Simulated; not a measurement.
# Which axis? Three views of YAl₃

YAl₃ (space group P6₃/mmc, No. 194), with a = 6.314 Å and c = 4.575 Å. Cell and atoms were relaxed with PBE.

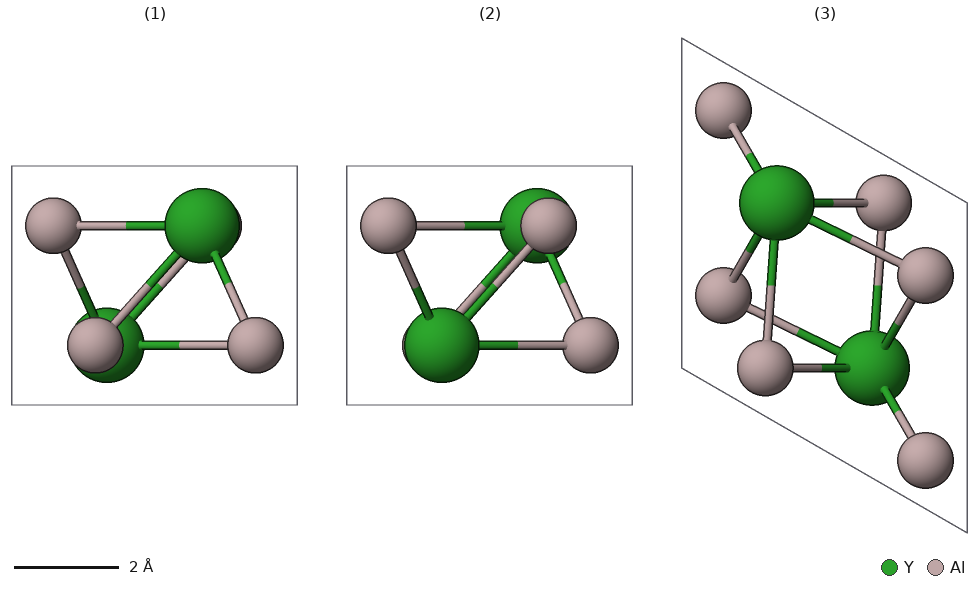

**Which panel looks down c?** Panel (3). Down c the outline of a hexagonal cell is a rhombus with angles of 60° and 120°, 6.31 Å on a side. The other two show rectangles of 5.47 by 4.57 Å, since a and b make an angle of 120° and so one of them is seen foreshortened.

The run says nothing on whether this crystal structure is the stable one.

Cost of the run (cell relaxation, PBE, YAl3, 8 atoms, k-mesh 7×7×9, cutoff 420 eV): 11 s of wall time on 1 thread of AMD EPYC 9R45 (Zen 5), shared host.
